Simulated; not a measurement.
**Dielectric function and optical constants of GeS**

Aim: the dielectric function of GeS, and the optical constants that follow from it.

Main program and level: unnamed code; DFT, PBE, plane-wave PAW, default files, scalar-relativistic, independent-particle optical response without local fields.

### 1. Starting point

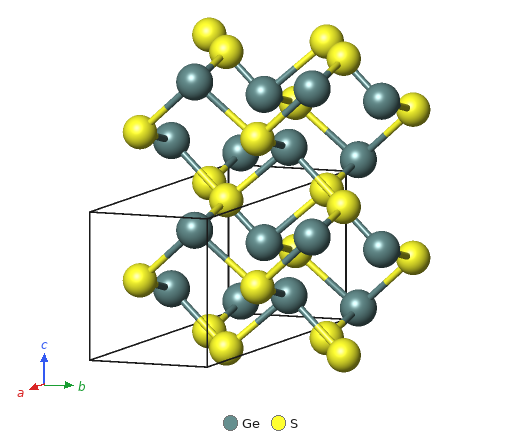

The cell as given, slightly off an axis (germanium teal, sulfur yellow). 1×2×2 cells are drawn. Some periodic images of atoms are drawn too.

### 2. Ground state and bands

The self-consistent density comes first; it also tells whether there is a gap, which decides the occupations and the need for a Drude term.

This step: DFT, PBE, plane-wave PAW, default files, scalar-relativistic, ground state.

The input, input.yaml:

```yaml
crystal:
  lattice:
    - [10.481, 0.0, 0.0]
    - [0.0, 3.646, 0.0]
    - [0.0, 0.0, 4.299]
  atoms:
    - { symbol: Ge, position: [0.8779, 0.75, 0.8723] }
    - { symbol: Ge, position: [0.6221, 0.25, 0.3723] }
    - { symbol: Ge, position: [0.3779, 0.75, 0.6277] }
    - { symbol: Ge, position: [0.1221, 0.25, 0.1277] }
    - { symbol: S, position: [0.1505, 0.75, 0.4977] }
    - { symbol: S, position: [0.3495, 0.25, 0.9977] }
    - { symbol: S, position: [0.6505, 0.75, 0.0023] }
    - { symbol: S, position: [0.8495, 0.25, 0.5023] }
kpoints:
  mp_grid: { grid: [2, 6, 5] }
  band_path:
    path:
      - [[0.0, 0.0, 0.0], [0.0, 0.5, 0.0], [0.0, 0.5, 0.5], [0.0, 0.0, 0.5], [0.0, 0.0, 0.0], [0.5, 0.0, 0.0], [0.5, 0.5, 0.0], [0.5, 0.5, 0.5], [0.5, 0.0, 0.5], [0.5, 0.0, 0.0]]
      - [[0.0, 0.0, 0.5], [0.5, 0.0, 0.5]]
      - [[0.5, 0.5, 0.0], [0.0, 0.5, 0.0]]
      - [[0.0, 0.5, 0.5], [0.5, 0.5, 0.5]]
    npoints: 5
scf:
  occupations: { method: fermi_dirac, width: 0.05 }
  n_extra_bands: 12
hamiltonian:
  xc: pbe
  pseudopotentials: { kind: paw }
output:
  forces: true
  stress: true
  populations: true
  write_bands: true
  write_density: true
  write_potential: true
  elf: true
  volumetric_format: npy
```

Started as:

```
> dft run input.yaml --threads 4 --pin off --max-ram 8192MiB --backend cpu --events-out ev --progress --plain --runs-dir out
```

Numbers of over 12 decimals in the logs are rounded to 6 here.

The log of the run:

```text
scf.n_extra_bands = 12 over 40 filled bands (N_el = 80.0): the run solves 52 bands
Engine: dft, x86_64-unknown-linux-gnu
Pseudopotentials: kind: paw
Pseudopotential: Ge, paw, valence charge 14, recommended cutoff 420 eV (normal), Ge.paw
Pseudopotential: S, paw, valence charge 6, recommended cutoff 420 eV (normal), S.paw
Functional definition: PBE
  parameter kappa = 0.804
  parameter beta = 0.066725
  exchange = pbe_x(kappa = kappa, mu = beta*pi^2/3)
  correlation = pbe_c(beta = beta)
Crystal: 8 atoms, lattice volume = 164.281 Å³
Basis set: ecut = 420 eV, 3225 PW (Γ), exchange–correlation on 144×50×60 points (8 copies of the dense FFT grid, shifted against one another)
Bands: 52, of which v1, the nominal top of the filled ones, is band 40 counted from 1 (39 counted from 0)
Symmetry: 8 space group operations
Space group: Pnma (ITA 62), of the structure as read, at distance tolerance 5.5e-5 Å
k-points: 24 of 60
Non-local potential: Ge, projectors of the file, l = 0: 2, l = 1: 2, l = 2: 3, l = 3: 1
Non-local potential: S, projectors of the file, l = 0: 2, l = 1: 2, l = 2: 2
PAW form: soft (Blöchl's): semilocal exchange-correlation on the pseudo side does not see the compensation charge
PAW one-centre angular grid: Ge, 590 points (default); XC on 64 Gauss nodes
PAW one-centre angular grid: S, 110 points (default); XC on 64 Gauss nodes
Initial density: superposition of atomic densities (neutral atoms: chi_scale 0, normalization atom), corrected by the library's trained network
Initial wavefunctions: pseudopotential atomic-orbital guess
Functional: x = pbe(κ = 0.804, μ = 0.219515), c = pbe(β = 0.066725)
SCF iter   1: F=—  HF=-20790.244280 eV  |F-HF|=—  |Δ(HF+E_count)|=         —  Δρ=1.81e-3  dr2=9.09e-3  ethr=1.77e-3  ⟨swp⟩=6.6  Hψ=4888  notcnv=0  defer=1
preconditioner: auto → Resta (q_TF=auto, 2.420 Å⁻¹)  ε∞=2.9  [insulator: Δε(μ)=1.106 eV  Ē_g=18.951 eV  σ=0.050 eV  W_gap=1.00  n_scr=44 (ndim 8)  ℏωp=25.9 eV  f_vac=0.000  D(μ)=0.00/eV (n_scr^D=0)  ε∞_Penn≈2.9]
SCF iter   2: F=—  HF=-20790.241138 eV  |F-HF|=—  |Δ(HF+E_count)|=   3.14e-3  Δρ=8.73e-4  dr2=1.75e-3  ethr=1.14e-5  ⟨swp⟩=2.5  Hψ=1800  notcnv=0  defer=14
SCF iter   3: F=—  HF=-20790.241331 eV  |F-HF|=—  |Δ(HF+E_count)|=   1.93e-4  Δρ=2.02e-4  dr2=7.37e-5  ethr=2.18e-6  ⟨swp⟩=2.0  Hψ=1512  notcnv=0  defer=14
SCF iter   4: F=—  HF=-20790.241661 eV  |F-HF|=—  |Δ(HF+E_count)|=   3.30e-4  Δρ=5.79e-5  dr2=4.06e-6  ethr=9.21e-8  ⟨swp⟩=2.0  Hψ=2104  notcnv=0  defer=14
SCF iter   5: F=—  HF=-20790.241660 eV  |F-HF|=—  |Δ(HF+E_count)|=   8.00e-7  Δρ=2.11e-5  dr2=6.72e-7  ethr=5.08e-9  ⟨swp⟩=2.0  Hψ=2104  notcnv=0  defer=14
SCF iter   6: F=-20790.241661 eV  HF=-20790.241661 eV  |F-HF|=4.81e-8  |Δ(HF+E_count)|=   3.53e-7  Δρ=5.98e-6  dr2=4.94e-8  ethr=1.25e-10  ⟨swp⟩=10.2  Hψ=8497  notcnv=0
SCF 1 converged in 6 iterations: F = -20790.241661 eV  dr2 = 4.94e-8
  greatest PAW one-centre occupation: 0.998 electrons in one spin orbital (limit 2), on the Ge atom at site 3 (counted from 0), in its partial waves of l = 2
NSCF: frozen V_eff on 64 k-points
SCF converged after 6 iterations
Free energy (F): -20790.241661 eV
Harris-Foulkes:  -20790.241661 eV  (|F-HF|=4.81e-8)
Internal energy: -20790.241660 eV  (E = F + TS)
E sigma→0 (E₀):  -20790.241660 eV
Entropy (-TS):   -0.000001 eV (-0.000 meV/atom)
Fermi energy:    8.137387 eV
--- Per-component energies (eV) ---
  E_band       = -599.303238
  E_kinetic    = 865.649001
  E_local      = -10258.222003  (includes V_loc(G=0)·N_el)
  E_nonlocal   = 1772.306518
  E_hartree    = 4431.908253
  E_xc         = -689.984450
  E_vxc        = -606.321166  (∫ρ·V_xc dr)
  E_paw        = -10461.823786  (= ΣΔE_a)
  E_vpaw       = -1236.534986  (= ΣTr[D̂ρ^β])
  E_aug_tail   = 0.001344  (compensation charges beyond the density's cutoff)
  E_ewald      = -6450.076537
  E_smearing   = -0.000001  (= −TS)
  E_closure    = 0.000000  (closes the sum)
  Σ components = -20790.241661   (vs F -20790.241661, Δ=0.00e0)
--- Forces (eV/Å), atoms counted from 1 ---
  atom   1  Ge     0.09110949     0.00000000     0.10474094
  atom   2  Ge    -0.09110949     0.00000000     0.10474094
  atom   3  Ge     0.09110949    -0.00000000    -0.10474094
  atom   4  Ge    -0.09110949    -0.00000000    -0.10474094
  atom   5  S     -0.04287190     0.00000000     0.09993742
  atom   6  S      0.04287190     0.00000000     0.09993742
  atom   7  S     -0.04287190    -0.00000000    -0.09993742
  atom   8  S      0.04287190    -0.00000000    -0.09993742
  max |Σ_I F_I| component: 5.55e-17 eV/Å
--- Stress (GPa, compression-positive) ---
        2.334758       0.000000       0.000000
        0.000000       2.677495      -0.000000
        0.000000      -0.000000       2.498646
  P = ⅓ Tr σ = 2.5036 GPa (25.036 kbar)
--- Band table (eV; the first three rows and the last of 24) ---
  k-point 0: bands = [... 36 lower, 5.9019, 6.7195, 6.7276, 7.5682, 8.6945, 10.1432, 10.3490, 10.6185, ... 8 higher]
  k-point 1: bands = [... 36 lower, 6.1175, 6.1869, 7.2985, 7.4057, 8.9213, 9.7517, 10.2818, 10.3880, ... 8 higher]
  k-point 2: bands = [... 36 lower, 6.1544, 7.1509, 7.2439, 7.4476, 9.0503, 9.7395, 9.8315, 9.8562, ... 8 higher]
  k-point 23: bands = [... 36 lower, 6.1080, 6.1080, 6.1080, 6.1080, 10.4777, 10.4777, 10.4777, 10.4777, ... 8 higher]
--- Löwdin populations: 8 sites ---
  site symbol       q [e]
     0     Ge     13.7588
     1     Ge     13.7588
     2     Ge     13.7588
     3     Ge     13.7588
     4      S      6.1671
     5      S      6.1671
     6      S      6.1671
     7      S      6.1671
  spilling = 0.003703 (of n_electrons = 80.000000)
```

Run time: 4.8 s. Hardware: 4 threads of Intel Xeon Platinum 8488C (Sapphire Rapids), shared host; peak memory 0.81 GiB.

Reading the cycles: dr2 is the Hartree energy of the density residual (eV), the measure of convergence; HF is the Harris–Foulkes estimate of the energy, which meets the free energy F at convergence.

Read-outs, printed or worked out from the files:

```
free energy                  : -20790.2417 eV
Fermi energy                 : 8.137 eV
gap by band count            : 1.126 eV
electrons                    : 80
symmetry operations          : 8
pressure                     : 2.504 GPa
volume                       : 164.3 Å³
gap on the path              : 1.123 eV
least direct gap on the path : 1.126 eV
```

There is a gap, 1.12 eV on the path, so no carriers' term is needed. The cell is left with a pressure of 2.5 GPa and forces up to 0.14 eV/Å, as it stands unrelaxed at this level.

The electronic bands at the labelled points (eV, zero at the Fermi level; v1 is the highest filled band, c1 the lowest empty one):

| point | v4 | v3 | v2 | v1 | c1 | c2 | c3 | c4 |
| --- | --- | --- | --- | --- | --- | --- | --- | --- |
| Γ | -2.23 | -1.42 | -1.41 | -0.57 | 0.56 | 2.01 | 2.21 | 2.48 |
| X | -2.02 | -2.02 | -1.68 | -1.68 | 0.99 | 0.99 | 1.02 | 1.02 |
| S | -2.74 | -2.74 | -1.95 | -1.95 | 2.59 | 2.59 | 2.76 | 2.76 |
| Y | -1.52 | -1.52 | -0.75 | -0.75 | 1.16 | 1.16 | 2.04 | 2.04 |
| Γ | -2.23 | -1.42 | -1.41 | -0.57 | 0.56 | 2.01 | 2.21 | 2.48 |
| Z | -2.47 | -2.47 | -0.93 | -0.93 | 1.84 | 1.84 | 2.05 | 2.05 |
| U | -2.05 | -2.05 | -2.05 | -2.05 | 1.27 | 1.27 | 1.27 | 1.27 |
| R | -2.00 | -2.00 | -2.00 | -2.00 | 2.27 | 2.27 | 2.27 | 2.27 |
| T | -1.30 | -1.30 | -0.78 | -0.78 | 1.14 | 1.14 | 1.90 | 1.90 |
| Z | -2.47 | -2.47 | -0.93 | -0.93 | 1.84 | 1.84 | 2.05 | 2.05 |
| jump to Y | -1.52 | -1.52 | -0.75 | -0.75 | 1.16 | 1.16 | 2.04 | 2.04 |
| T | -1.30 | -1.30 | -0.78 | -0.78 | 1.14 | 1.14 | 1.90 | 1.90 |
| jump to U | -2.05 | -2.05 | -2.05 | -2.05 | 1.27 | 1.27 | 1.27 | 1.27 |
| X | -2.02 | -2.02 | -1.68 | -1.68 | 0.99 | 0.99 | 1.02 | 1.02 |
| jump to S | -2.74 | -2.74 | -1.95 | -1.95 | 2.59 | 2.59 | 2.76 | 2.76 |
| R | -2.00 | -2.00 | -2.00 | -2.00 | 2.27 | 2.27 | 2.27 | 2.27 |

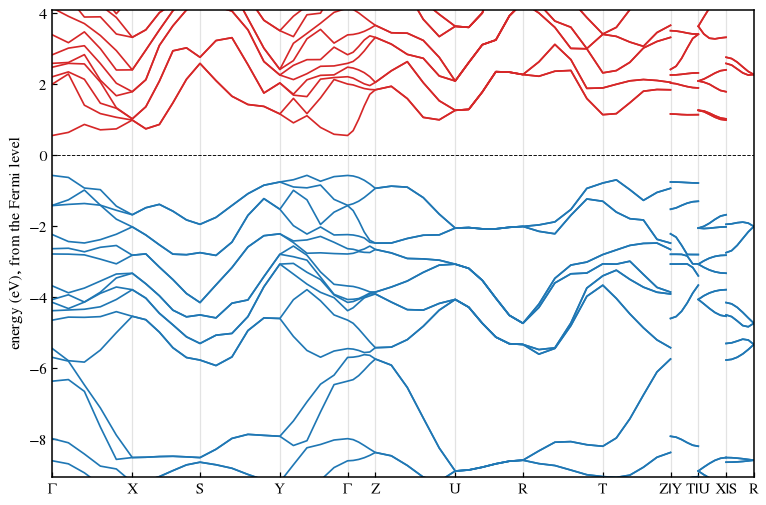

Electronic bands along the path; lines of filled and empty bands in two colours.

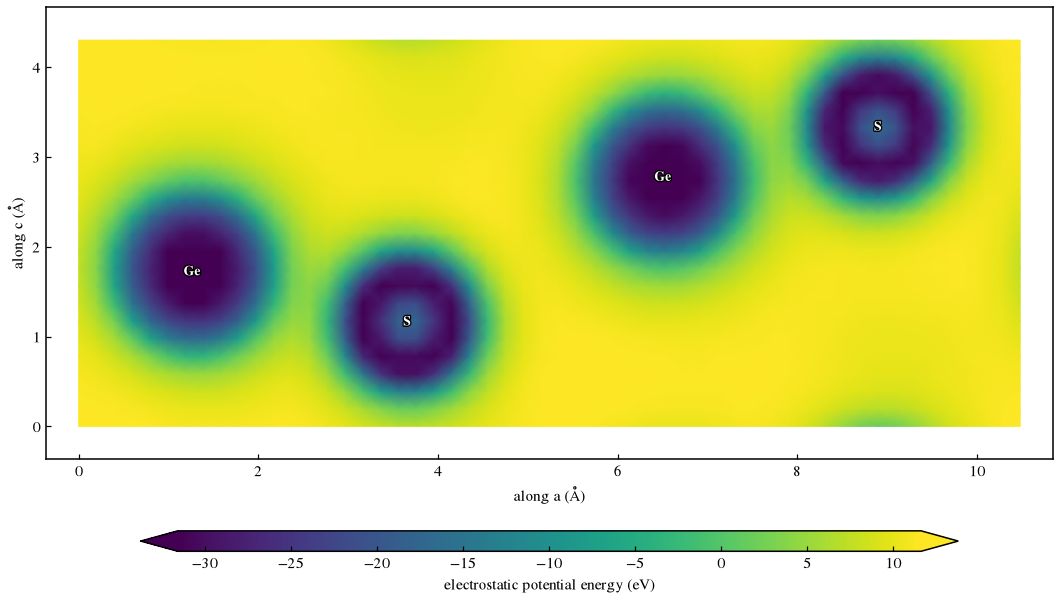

Electrostatic potential energy in the ac plane at fractional y = 0.250, with atoms of Ge and S within 0.2 Å of it. With pseudopotentials it is smooth inside the atoms' cores, unlike the true potential. The map starts off the cell's origin, so that atoms lie inside it.

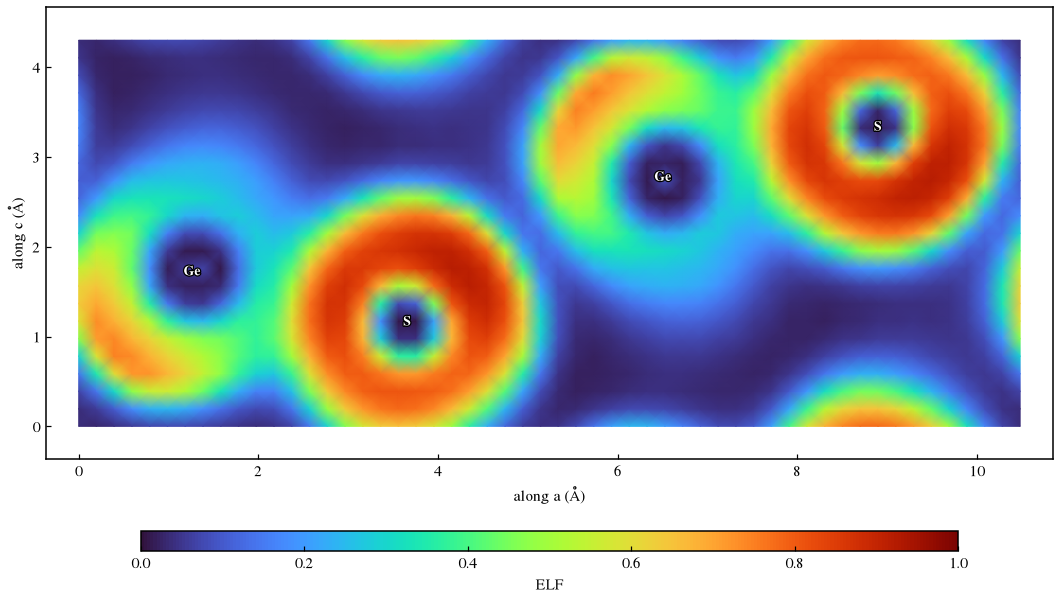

ELF in the ac plane at fractional y = 0.250, with atoms of Ge and S within 0.2 Å of it. It is the smooth field of the valence electrons, not physical close to the nuclei. The map starts off the cell's origin, so that atoms lie inside it.

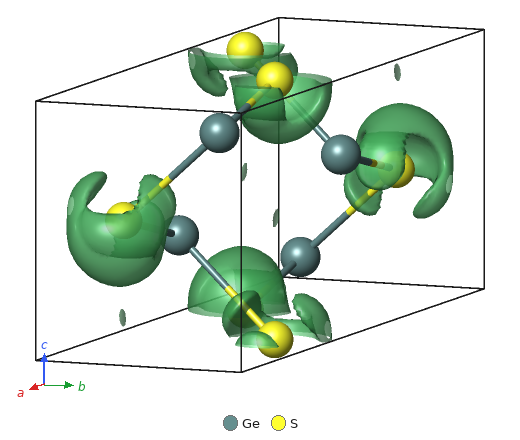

Surface of ELF = 0.84.

(Part 1 of 2 ends here.)

[Logs are printed without paths, hosts, clocks, repeated set-up lines and the standing remarks that a program may print on its own settings, such as how far it seeks lower states.]

[Hosts, paths, dates, database ids (printed as entryN), source tags and the programs' standing remarks are cut or masked in the printed files.]
